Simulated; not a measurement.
# Structure of Hf

Hf (space group P6/mmm, No. 191), a = 4.919 Å and c = 3.061 Å. Cell and atoms were relaxed with PBEsol.

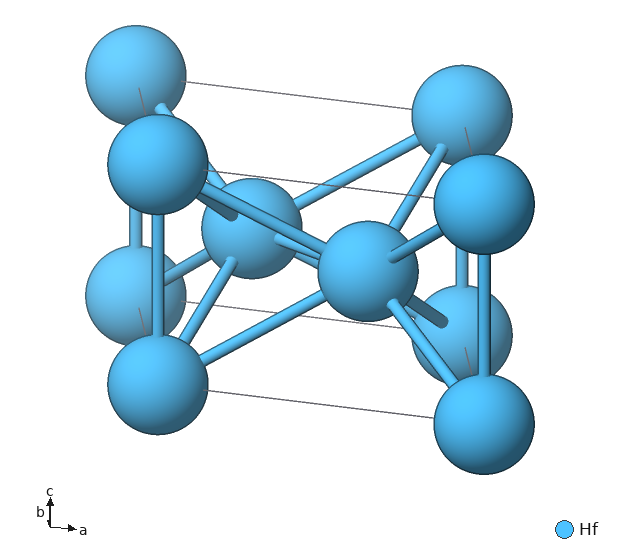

Of the 3 Hf atoms in the cell, 2 have 11 Hf neighbours, three at 2.84 Å and eight at 3.06–3.23 Å. The other 1 has fourteen Hf neighbours, two at 3.06 Å and twelve at 3.23 Å.

The conventional cell holds 3 formula units in 64.1 Å³, which makes a density of 13.86 g/cm³. This is not the usual form of Hf, which has the space group P6₃/mmc.

Measured cost: 19 s on 8 threads of Intel Xeon Platinum 8488C (Sapphire Rapids), shared host (cell relaxation, PBEsol, Hf, 3 atoms, k-mesh 12×12×16, cutoff 420 eV).
